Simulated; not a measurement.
# Bands by layer and vacuum level of the (100) face of rock-salt GeSe (8-atom slab), part 2 of 3

Wanted: the bands by layer, the work function or ionisation potential, and valence spectra of the (100) face of rock-salt GeSe (8-atom slab).

DFT, PBEsol, plane-wave PAW, default files, scalar-relativistic.

So far, gap on the k-mesh (eV): step 3 (relaxing the atoms) 0.806.

**4. Layer-resolved bands, DOS and potential (continued)**

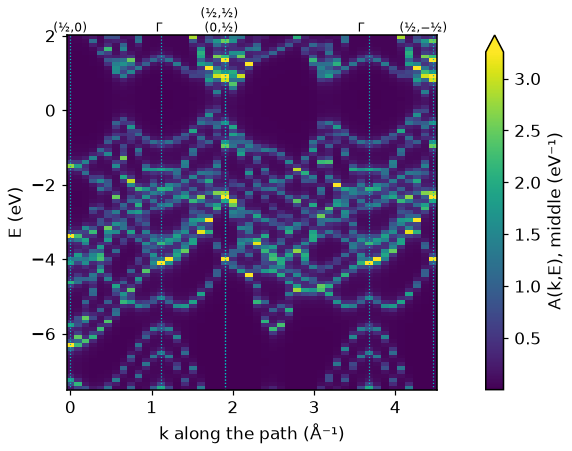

A(k,E), middle over k along the path and E. Zero: valence-band maximum.

Peaks of A(k,E) at the labelled points: for each region the eleven nearest the zero at most, each over 6 % of that point's highest, and the highest may be left out; weight and spread sum the levels within three half widths or 0.3 eV, so near peaks share levels. Peaks of the spectral function, the first 40 of 135 rows:

| point | weight on | E (eV) | A (1/eV) | weight near the peak | rms spread of levels (eV) |
| --- | --- | --- | --- | --- | --- |
| (½,0) | total | -7.27 | 12.78 | 2 | 0 |
| (½,0) | total | -6.31 | 12.89 | 2 | 0 |
| (½,0) | total | -5.77 | 12.89 | 2 | 0 |
| (½,0) | total | -4.63 | 12.4 | 2 | 0 |
| (½,0) | total | -4.05 | 12.49 | 2 | 0 |
| (½,0) | total | -3.39 | 12.71 | 2 | 0 |
| (½,0) | total | -1.49 | 12.43 | 2 | 0 |
| (½,0) | top | -7.27 | 3.592 | 0.563 | 0 |
| (½,0) | top | -6.31 | 1.604 | 0.245 | 0 |
| (½,0) | top | -5.77 | 3.496 | 0.545 | 0 |
| (½,0) | top | -4.63 | 4.604 | 0.746 | 0 |
| (½,0) | top | -4.05 | 2.926 | 0.467 | 0 |
| (½,0) | top | -3.39 | 2.737 | 0.43 | 0 |
| (½,0) | top | -1.49 | 3.993 | 0.643 | 0 |
| (½,0) | middle | -7.27 | 2.405 | 0.375 | 0 |
| (½,0) | middle | -6.31 | 4.678 | 0.731 | 0 |
| (½,0) | middle | -5.77 | 1.921 | 0.294 | 0 |
| (½,0) | middle | -4.63 | 2.152 | 0.345 | 0 |
| (½,0) | middle | -4.05 | 3.081 | 0.494 | 0 |
| (½,0) | middle | -3.39 | 3.696 | 0.583 | 0 |
| (½,0) | middle | -1.49 | 2.71 | 0.436 | 0 |
| Γ | total | -4.09 | 12.9 | 2 | 0 |
| Γ | total | -3.59 | 13.43 | 3 | 0.078 |
| Γ | total | -3.43 | 7.593 | 3 | 0.078 |
| Γ | total | -2.57 | 12.9 | 2 | 0 |
| Γ | total | -2.15 | 13.01 | 2 | 0 |
| Γ | total | -1.59 | 6.525 | 1 | 0 |
| Γ | total | -0.91 | 6.3 | 1 | 0 |
| Γ | total | 1.41 | 6.167 | 1 | 0 |
| Γ | top | -4.09 | 1.534 | 0.232 | 0 |
| Γ | top | -3.59 | 3.485 | 0.849 | 0.081 |
| Γ | top | -3.43 | 2.438 | 0.849 | 0.081 |
| Γ | top | -2.57 | 4.887 | 0.763 | 0 |
| Γ | top | -2.15 | 3.229 | 0.493 | 0 |
| Γ | top | -1.59 | 1.371 | 0.208 | 0 |
| Γ | top | -0.91 | 1.939 | 0.309 | 0 |
| Γ | top | 1.41 | 1.965 | 0.319 | 0 |
| Γ | middle | -4.09 | 4.69 | 0.733 | 0 |
| Γ | middle | -3.59 | 2.31 | 0.55 | 0.081 |
| Γ | middle | -3.43 | 1.583 | 0.55 | 0.081 |

The DOS has structure finer than the step of the table below, so its rows give means over 2.5 eV, whole bins alone (the curve runs from -26.9 to 2.93 eV). Peaks (eV: height): total -24.87: 141; Se 4p -3.27: 4.25, -2.77: 4.73, -2.17: 4.27, -0.77: 2.99; Ge 4p -12.97: 1.30, -3.27: 2.01, 1.13: 5.14, 2.43: 3.16; Ge 4s -8.47: 3.57, -0.77: 0.958; Se 4s -12.97: 7.34.

DOS against E, zero at the valence-band maximum; means over each step; values in states/eV/cell:

| E (eV) | total | Se 4p | Ge 4p | Ge 4s | Se 4s | Ge 3d |
| --- | --- | --- | --- | --- | --- | --- |
| -25.0 | 16.0 | 0.00400 | 5.6e-4 | 3.5e-5 | 0.00207 | 16.0 |
| -22.5 | 0 | 0 | 0 | 0 | 0 | 0 |
| -20.0 | 0 | 0 | 0 | 0 | 0 | 0 |
| -17.5 | 0 | 0 | 0 | 0 | 0 | 0 |
| -15.0 | 0.897 | 0.0214 | 0.137 | 0.134 | 0.604 | 2.5e-4 |
| -12.5 | 2.30 | 0.0189 | 0.317 | 0.0945 | 1.87 | 0.00202 |
| -10.0 | 0.613 | 0.205 | 0.0101 | 0.380 | 0.0164 | 0 |
| -7.5 | 2.54 | 0.644 | 0.0569 | 1.59 | 0.245 | 3.7e-4 |
| -5.0 | 2.75 | 1.55 | 1.00 | 0.148 | 0.0404 | 7.0e-4 |
| -2.5 | 5.35 | 3.54 | 1.34 | 0.346 | 0.0766 | 0.00197 |
| 0.0 | 2.64 | 0.996 | 1.13 | 0.321 | 0.122 | 5.4e-4 |

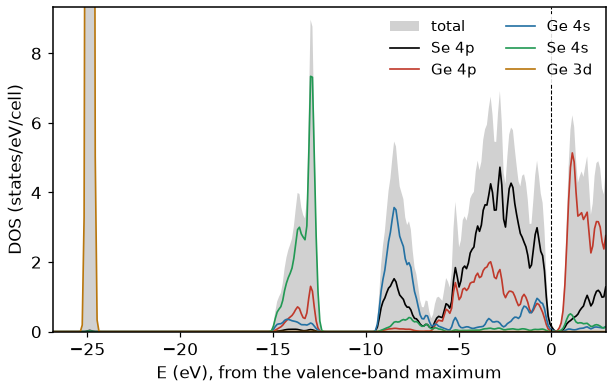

DOS, plotted against E. The peaks of deep states run off the scale.

Simulated valence spectra by photon energy, shown to 13 eV, since a deeper line would dwarf them at some energies; the 100 % can be that line's tail at the edge; this run's widths, added to any smearing of the DOS itself: Gaussian 0.1 eV, Lorentzian 0.05 eV plus 0.03 an eV of depth. The intensity by binding energy, zero at the valence-band maximum; values in % of the maximum within 13 eV:

| binding energy (eV) | 21.2 eV | 100 eV | 1486.7 eV | 5414.7 eV | 9251.7 eV |
| --- | --- | --- | --- | --- | --- |
| -1 | 0.697 | 2.76 | 1.11 | 0.540 | 0.425 |
| 0 | 5.99 | 7.11 | 6.75 | 4.29 | 3.52 |
| 1 | 54.3 | 42.0 | 53.7 | 33.8 | 27.1 |
| 2 | 86.3 | 55.0 | 74.9 | 43.2 | 32.4 |
| 3 | 89.6 | 56.7 | 77.7 | 43.8 | 32.5 |
| 4 | 69.7 | 43.3 | 60.3 | 33.1 | 24.0 |
| 5 | 38.4 | 28.6 | 36.9 | 21.4 | 16.3 |
| 6 | 12.6 | 15.0 | 16.2 | 10.8 | 9.09 |
| 7 | 6.51 | 20.7 | 20.1 | 17.5 | 16.6 |
| 8 | 19.2 | 53.0 | 57.9 | 51.4 | 48.9 |
| 9 | 17.1 | 37.4 | 41.4 | 35.2 | 32.9 |
| 10 | 1.30 | 9.95 | 5.10 | 3.74 | 3.49 |
| 11 | 0.487 | 10.6 | 4.62 | 3.39 | 3.23 |
| 12 | - | 17.6 | 11.2 | 9.94 | 9.82 |

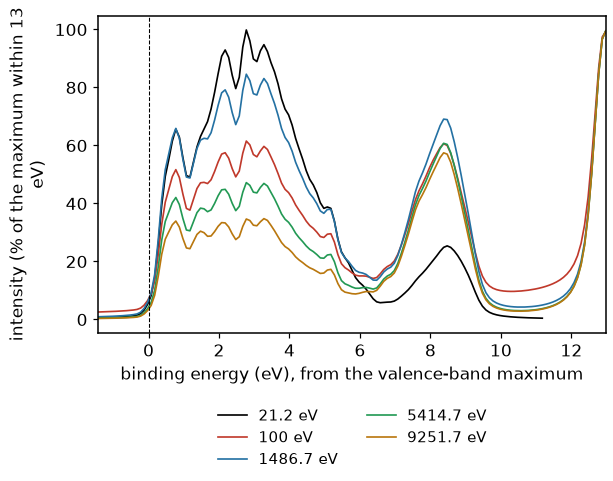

Intensity, plotted against binding energy.

Maxima picked by a test of local sharpness, so broad peaks and shoulders can be missing; peaks within 0.45 eV of a curve's cut are left out. Valence peaks, by row, the first 40 of 42 rows:

| photon energy (eV) | binding energy (eV) | height (% of the maximum within 13 eV) | main shell | its share (%) |
| --- | --- | --- | --- | --- |
| 21.2 | 8.45 | 25.38 | Se 4p | 97.2 |
| 21.2 | 5.1 | 39 | Se 4p | 79.57 |
| 21.2 | 3.25 | 94.83 | Se 4p | 85.63 |
| 21.2 | 2.8 | 100 | Se 4p | 88 |
| 21.2 | 2.15 | 93.01 | Se 4p | 90.83 |
| 21.2 | 0.7999 | 65.88 | Se 4p | 91.23 |
| 100 | 24.85 | 8685 | Ge 3d | 100 |
| 100 | 12.95 | 100 | Se 4s | 81.5 |
| 100 | 8.4 | 60.72 | Ge 4s | 62.77 |
| 100 | 5.15 | 29.88 | Se 4p | 48.53 |
| 100 | 3.3 | 59.76 | Se 4p | 65.02 |
| 100 | 2.8 | 61.86 | Se 4p | 70.22 |
| 100 | 2.15 | 57.71 | Se 4p | 71.62 |
| 100 | 1.55 | 47.43 | Se 4p | 60.48 |
| 100 | 0.7499 | 51.68 | Se 4p | 58.6 |
| 1487 | 24.85 | 1417 | Ge 3d | 99.98 |
| 1487 | 12.95 | 100 | Se 4s | 89.26 |
| 1487 | 8.4 | 69.4 | Ge 4s | 62.89 |
| 1487 | 5.15 | 38.46 | Se 4p | 60.22 |
| 1487 | 3.3 | 83.15 | Se 4p | 72.38 |
| 1487 | 2.8 | 84.93 | Se 4p | 76.39 |
| 1487 | 2.15 | 79.39 | Se 4p | 78.71 |
| 1487 | 1.55 | 62.57 | Se 4p | 67.87 |
| 1487 | 0.7999 | 65.91 | Se 4p | 66.56 |
| 5415 | 24.85 | 170.9 | Ge 3d | 99.84 |
| 5415 | 12.95 | 100 | Se 4s | 93.93 |
| 5415 | 8.4 | 60.96 | Ge 4s | 73.13 |
| 5415 | 5.15 | 22.69 | Se 4p | 54.47 |
| 5415 | 3.3 | 46.98 | Se 4p | 68.23 |
| 5415 | 2.8 | 47.46 | Se 4p | 72.65 |
| 5415 | 2.15 | 45.08 | Se 4p | 73.73 |
| 5415 | 1.5 | 38.56 | Se 4p | 57 |
| 5415 | 0.7499 | 42.12 | Se 4p | 54.73 |
| 9252 | 24.85 | 64.75 | Ge 3d | 99.6 |
| 9252 | 12.95 | 100 | Se 4s | 95.04 |
| 9252 | 8.4 | 57.65 | Ge 4s | 76.88 |
| 9252 | 5.15 | 17.48 | Se 4p | 49.34 |
| 9252 | 3.3 | 34.84 | Se 4p | 64.18 |
| 9252 | 2.8 | 34.88 | Se 4p | 68.93 |
| 9252 | 2.1 | 33.56 | Se 4p | 68.24 |

The planar mean, electrostatic potential oscillates, so the rows of the table below give means over windows of 2.5 Å about each position, cut where the curve ends. Its maxima inside the range that stand out by 2 % of the span (Å: eV): 9.5: 1.69, 12.2: 2.24, 14.9: 1.69. Its minima: 8.3: -9.08, 10.9: -9.29, 13.6: -9.29, 16.1: -9.08.

From the valence-band maximum. Planar mean, electrostatic potential against z; means over each step:

| z (Å) | planar mean, electrostatic potential (eV) |
| --- | --- |
| 0.0 | 4.46 |
| 2.5 | 4.46 |
| 5.0 | 4.43 |
| 7.5 | -2.47 |
| 10.0 | -3.98 |
| 12.5 | -2.90 |
| 15.0 | -3.87 |
| 17.5 | 0.398 |
| 20.0 | 4.45 |
| 22.5 | 4.46 |

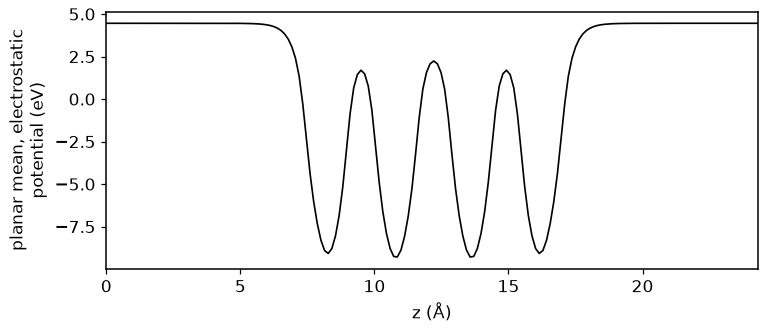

Planar mean, electrostatic potential, plotted against z.

The intensity has structure finer than the step of the table below, so its rows give means over 2 eV, whole bins alone (the curve runs from -26.9 to 1.43 eV). Peaks (eV: height): Ge K-beta valence -13.4: 26.0, -3.4: 100.0; Ge K-beta valence, E along x -13.3: 25.6, -3.6: 98.8; Ge K-beta valence, E along y -13.3: 25.6, -3.6: 98.8; Ge K-beta valence, E along z -13.4: 26.8, -3.3: 103; Ge L3-N1 -8.4: 99.9, -0.9: 30.1.

Shapes are the site's partial DOS without matrix elements, which overweights lines from ligand s bands. Table of intensity by emission energy less the core level's binding energy, zero at the valence-band maximum; means over each step; 7 of 10 lines; values in % of the unpolarised maximum:

| emission energy less the core level's binding energy (eV) | Ge K-beta valence | Ge K-beta valence, E along x | Ge K-beta valence, E along y | Ge K-beta valence, E along z | Ge L3-N1 | Se K-beta valence | Se K-beta valence, E along x |
| --- | --- | --- | --- | --- | --- | --- | --- |
| -24 | 0.858 | 0.855 | 0.855 | 0.864 | 0.286 | 0.780 | 0.771 |
| -22 | 1.14 | 1.14 | 1.14 | 1.15 | 0.387 | 0.914 | 0.907 |
| -20 | 1.68 | 1.67 | 1.67 | 1.71 | 0.567 | 1.16 | 1.15 |
| -18 | 2.92 | 2.88 | 2.88 | 3.00 | 0.973 | 1.58 | 1.56 |
| -16 | 7.41 | 7.24 | 7.24 | 7.76 | 2.95 | 2.38 | 2.34 |
| -14 | 21.5 | 21.1 | 21.1 | 22.4 | 10.3 | 3.93 | 3.84 |
| -12 | 16.5 | 16.4 | 16.4 | 16.6 | 6.89 | 6.19 | 6.06 |
| -10 | 9.71 | 9.78 | 9.78 | 9.55 | 26.0 | 14.8 | 14.4 |
| -8 | 16.1 | 16.7 | 16.7 | 14.9 | 80.6 | 28.0 | 27.6 |
| -6 | 44.9 | 47.3 | 47.3 | 40.2 | 22.0 | 41.6 | 42.8 |
| -4 | 91.8 | 91.9 | 91.9 | 91.5 | 13.3 | 82.8 | 83.4 |
| -2 | 77.7 | 76.3 | 76.3 | 80.6 | 21.7 | 91.0 | 90.0 |
| 0 | 31.9 | 31.6 | 31.6 | 32.4 | 15.7 | 44.4 | 43.8 |

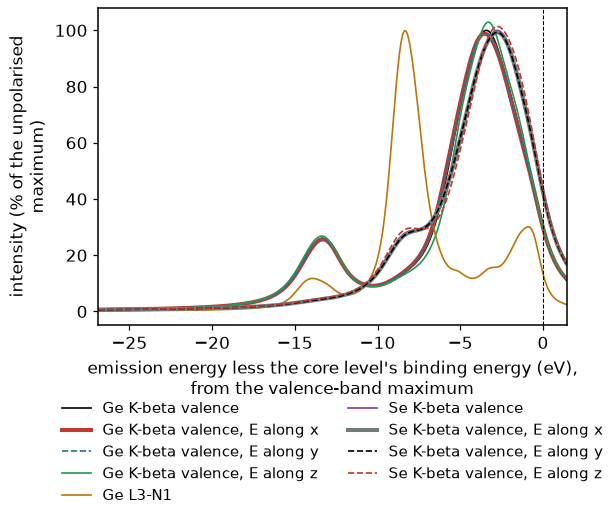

Intensity against emission energy less the core level's binding energy.

Shapes are the site's partial DOS without matrix elements, which overweights lines from ligand s bands. Emission peaks, by row:

| line | energy (eV) | height (%) |
| --- | --- | --- |
| Ge K-beta valence | -13.35 | 26 |
| Ge K-beta valence | -3.4 | 100 |
| Ge K-beta valence, E along x | -13.3 | 25.62 |
| Ge K-beta valence, E along x | -3.55 | 98.83 |
| Ge K-beta valence, E along y | -13.3 | 25.62 |
| Ge K-beta valence, E along y | -3.55 | 98.83 |
| Ge K-beta valence, E along z | -13.35 | 26.8 |
| Ge K-beta valence, E along z | -3.3 | 103 |
| Ge L3-N1 | -13.9 | 11.73 |
| Ge L3-N1 | -8.35 | 100 |
| Ge L3-N1 | -0.8999 | 30.16 |
| Se K-beta valence | -2.75 | 100 |
| Se K-beta valence, E along x | -2.75 | 99.29 |
| Se K-beta valence, E along y | -2.75 | 99.29 |
| Se K-beta valence, E along z | -2.75 | 101.4 |
| Se L3-N1 | -13.15 | 100 |
| Se L3-N1 | -7.8 | 12.51 |

Table of broadened DOS, unweighted empty DOS by E, zero at the valence-band maximum; read off at these points:

| E (eV) | broadened DOS, unweighted empty DOS (states/eV/cell) |
| --- | --- |
| -0.97 | 0 |
| -0.67 | 0 |
| -0.47 | 1.8e-5 |
| -0.17 | 0.00176 |
| 0.03 | 0.0174 |
| 0.33 | 0.244 |
| 0.53 | 0.905 |
| 0.83 | 3.22 |
| 1.03 | 4.74 |
| 1.23 | 5.18 |
| 1.33 | 5.06 |
| 1.53 | 4.71 |
| 1.83 | 4.51 |
| 2.03 | 4.29 |
| 2.33 | 4.32 |

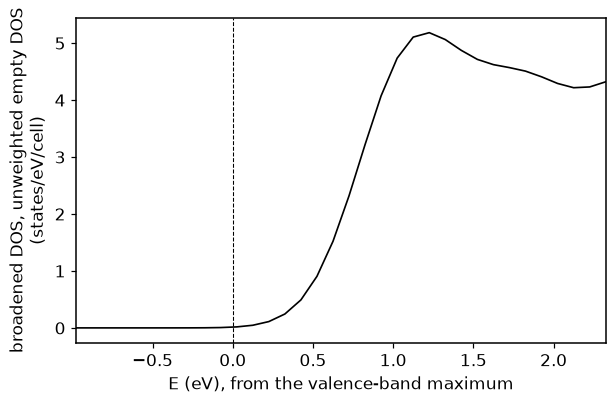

Broadened DOS, unweighted empty DOS, plotted against E.

The spectra weight each projected shell by its atomic cross section (Dirac–Hartree–Slater) and angular factor, for unpolarised light with the analyser at 45° from the beam. Broadening, on top of any smearing of the DOS itself: a Gaussian of 0.1 eV and a Lorentzian of 0.05 eV plus 0.03 times the binding energy (full widths), Fermi edge at 20 K. Each atom is damped by exp[−depth/(λ cos θ)], θ = 45° from the normal, λ from the universal curve. Curves are cut 10 eV under the photon energy, above any shell that the free atom's threshold puts out of reach, or at the lower edge of the window: 11.2 eV at 21.2 eV, 26.9 eV at 100 eV, 26.9 eV at 1486.7 eV, 26.9 eV at 5414.7 eV and 26.9 eV at 9251.7 eV. Dipole terms alone, which is rough above 3 keV; no background, satellites or final-state effects.

Share of each shell in the spectrum's area (%), by photon energy:

| shell | 21.2 eV | 100 eV | 1486.7 eV | 5414.7 eV | 9251.7 eV |
| --- | --- | --- | --- | --- | --- |
| Ge 4s | 0.1 | 0.9 | 4.8 | 17.4 | 23.9 |
| Ge 4p | 12.1 | 0.4 | 2.6 | 4.5 | 4.2 |
| Ge 3d | 0.0 | 96.1 | 75.0 | 32.2 | 16.8 |
| Se 4s | 0.0 | 1.2 | 6.7 | 25.1 | 35.1 |
| Se 4p | 87.9 | 1.5 | 10.9 | 20.8 | 20.0 |

Regions along c: top from 14.9 to 20.3 Å, middle from 10.9 to 13.6 Å. The middle region lies between layers and holds no atom.

States with weight above 0.08 nearest the zero at (½,0) of the zone, within the window kept, -7.7 to 2.0 eV (levels that the program groups as degenerate share a row):

| E (eV) | weight, total | weight, top | weight, middle |
| --- | --- | --- | --- |
| -7.27 | 2.00 | 0.56 | 0.38 |
| -6.31 | 2.00 | 0.24 | 0.73 |
| -5.77 | 2.00 | 0.55 | 0.29 |
| -4.64 | 2.00 | 0.75 | 0.34 |
| -4.06 | 2.00 | 0.47 | 0.49 |
| -3.38 | 2.00 | 0.43 | 0.58 |
| -1.48 | 2.00 | 0.64 | 0.44 |

States with weight above 0.08 nearest the zero at Γ of the zone, within the window kept, -7.7 to 2.0 eV (levels that the program groups as degenerate share a row):

| E (eV) | weight, total | weight, top | weight, middle |
| --- | --- | --- | --- |
| -5.84 | 1.00 | 0.18 | 0.23 |
| -5.03 | 1.00 | 0.30 | 0.24 |
| -4.09 | 2.00 | 0.23 | 0.73 |
| -3.59 | 2.00 | 0.52 | 0.34 |
| -3.43 | 1.00 | 0.33 | 0.21 |
| -2.58 | 2.00 | 0.76 | 0.30 |
| -2.15 | 2.00 | 0.49 | 0.47 |
| -1.59 | 1.00 | 0.21 | 0.29 |
| -0.90 | 1.00 | 0.31 | 0.20 |
| 1.40 | 1.00 | 0.32 | 0.22 |

States with weight above 0.08 nearest the zero at (0,½) of the zone, within the window kept, -7.7 to 2.0 eV (levels that the program groups as degenerate share a row):

| E (eV) | weight, total | weight, top | weight, middle |
| --- | --- | --- | --- |
| -2.38 | 2.00 | 0.60 | 0.41 |
| -2.27 | 2.00 | 0.08 | 0.85 |
| -1.74 | 2.00 | 0.91 | 0.04 |
| -0.92 | 2.00 | 0.34 | 0.67 |
| -0.32 | 2.00 | 0.60 | 0.28 |
| 0.83 | 2.00 | 0.63 | 0.48 |
| 0.96 | 2.00 | 0.37 | 0.63 |
| 1.34 | 2.00 | 0.60 | 0.40 |
| 1.41 | 2.00 | 0.64 | 0.33 |
| 1.85 | 2.00 | 0.54 | 0.39 |

States with weight above 0.08 nearest the zero at (½,½) of the zone, within the window kept, -7.7 to 2.0 eV (levels that the program groups as degenerate share a row):

| E (eV) | weight, total | weight, top | weight, middle |
| --- | --- | --- | --- |
| -2.38 | 2.00 | 0.60 | 0.41 |
| -2.27 | 2.00 | 0.08 | 0.85 |
| -1.74 | 2.00 | 0.91 | 0.04 |
| -0.92 | 2.00 | 0.34 | 0.67 |
| -0.32 | 2.00 | 0.60 | 0.28 |
| 0.83 | 2.00 | 0.63 | 0.48 |
| 0.96 | 2.00 | 0.37 | 0.63 |
| 1.34 | 2.00 | 0.60 | 0.40 |
| 1.41 | 2.00 | 0.64 | 0.33 |
| 1.85 | 2.00 | 0.54 | 0.39 |

The largest force component on a free atom is 0.003 eV/Å, so the atoms are at rest for these settings too.

The run (SCF, states at listed k-points and DOS, PBEsol, GeSe, 8 atoms, k-mesh 14×14×1, cutoff 420 eV) took 40 s on 4 threads of Arm Neoverse V1, shared host.

[end of part 2 of 3]

[Hosts, paths, dates, database ids (printed as entryN), source tags and the programs' standing remarks are cut or masked in the printed files.]

[Maps of the electrostatic potential energy from the program leave out the sawtooth potential of an applied field or a dipole correction, so their vacuum need not be flat; work functions include it.]
